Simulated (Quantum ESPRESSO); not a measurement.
# AlN: infrared lines

AlN in the cubic space group F4̄3m, a = 4.333 Å. Zone-centre modes computed with LDA in Quantum ESPRESSO (a plane-wave cutoff of 1252 eV and 12 × 12 × 12 k-points), at the computed lattice constants. Each line is drawn with a width of 8 cm⁻¹, chosen for the plot; the lines are those of transverse modes, and the longitudinal ones of polar modes lie higher.

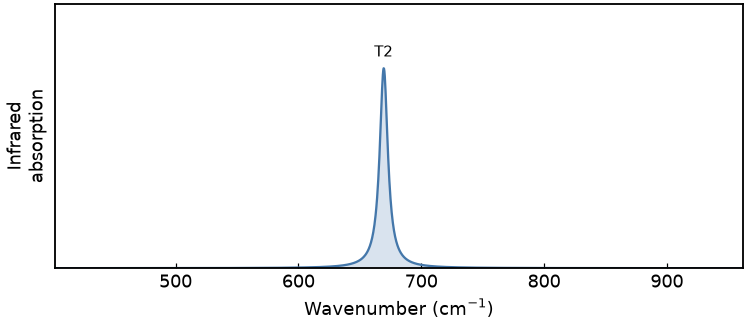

With two atoms in the primitive cell there are 3 optical modes. The two transverse ones lie at 669.5 cm⁻¹; the longitudinal one is lifted by its electric field.

AlN normally takes another structure (P6₃mc).

Measured cost of this study's runs, whether or not they are used above (LDA, AlN, 2 atoms, k-mesh 12×12×12, cutoff 92 Ry), on shared hosts:

| program | run | hardware | wall time |
| --- | --- | --- | --- |
| Quantum ESPRESSO's pw.x | SCF | 4 MPI ranks of Arm Neoverse V2 | 6 s |
| Quantum ESPRESSO's ph.x | phonons by linear response | 4 MPI ranks of Arm Neoverse V2 | 51 s |
| Quantum ESPRESSO's dynmat.x | zone-centre modes, IR and Raman | 1 thread of Arm Neoverse V2 | 0.45 s |

Each time is that of one step. Some steps read the files of earlier runs, which need not all be listed here.

[This study's Quantum ESPRESSO runs used version 7.5.]
